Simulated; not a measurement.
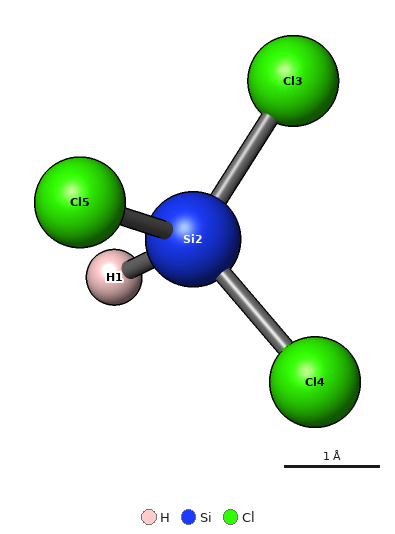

Fig. 1: The input geometry (ball-and-stick view, seen at a tilt; atoms are numbered from 1 in the order of the input). Bond lengths as drawn: Cl–Si 2.03 Å and H–Si 1.47 Å.

# Single-point calculation, with input and output: SiHCl₃

- system: SiHCl₃
- method: RKS r2SCAN-D4/def2-TZVPP

The geometry comes from this level: PBE0-D4/def2-TZVP.

## Input file
```yaml
crystal:
  periodic: [false, false, false]
  atoms:
    - {symbol: H, position_ang: [2.392219, 0.120171, 1.208932]}
    - {symbol: Si, position_ang: [1.798383, 1.414895, 1.568244]}
    - {symbol: Cl, position_ang: [0.294064, 1.122313, 2.899117]}
    - {symbol: Cl, position_ang: [1.062937, 2.307243, -0.099868]}
    - {symbol: Cl, position_ang: [3.218555, 2.601827, 2.401326]}
basis:
  gaussian: {orbitals: def2-TZVPP}
hamiltonian: {xc: r2scan, dispersion: d4}
```

Machine: 4 CPU threads, shared host.

Launch command:
```bash
dft run in.yaml --threads 4 --pin off --events-out ev --progress --plain --max-ram 66560MiB --backend cpu
```

## What the program printed
```
Functional definition: r2SCAN
  name "r2SCAN"
  cite "Furness, Kaplan, Ning, Perdew & Sun, J. Phys. Chem. Lett. 11, 8208 (2020) doi:10.1021/acs.jpclett.0c02405"
  cite "Furness, Kaplan, Ning, Perdew & Sun, J. Phys. Chem. Lett. 11, 9248 (2020) doi:10.1021/acs.jpclett.0c03077"
  parent r2scan
  parameter k0 = 0.174
  parameter k1 = 0.065
  parameter a1 = 4.9479
  exchange = r2scan_x(k0 = k0, k1 = k1, a1 = a1)
  correlation = r2scan_c
1229 factors; their error is unknown
mean field evaluation 1: about -45463.8270 eV, gradient 1.8e1 eV
mean field evaluation 2: about -45464.0026 eV, gradient 1.7e1 eV
mean field evaluation 4: about -45464.5222 eV, gradient 1.5e0 eV
mean field evaluation 8: about -45464.5246 eV, gradient 4.5e-2 eV
mean field evaluation 16: about -45464.4848 eV, gradient 5.1e-5 eV
mean field -45464.48477652 eV, -1670.7889986026 hartree, gradient 5.1e-5 eV, S^2 0.000000; 0 other end points of the search recorded, 0 dependent functions left out
reference -45464.48478574 eV, -1670.7889989414 hartree; 33, 33 occupied and 149, 149 virtual orbitals, 1229 factors
Total energy: -45464.52522553 eV, -1670.7904850763 hartree
```

## Results in brief

- outcome: converged
- total energy: −45464.5252 eV
- mean-field energy: −45464.4848 eV
- dispersion energy: −0.0404 eV
- SCF solution under orbital rotations: stable
- wall time: 2 s (CPU time 6.8 s)
- peak memory: 0.89 GiB

Hardware used: 4 threads of AMD EPYC 7R13. The machine was shared, and the program was a development build.
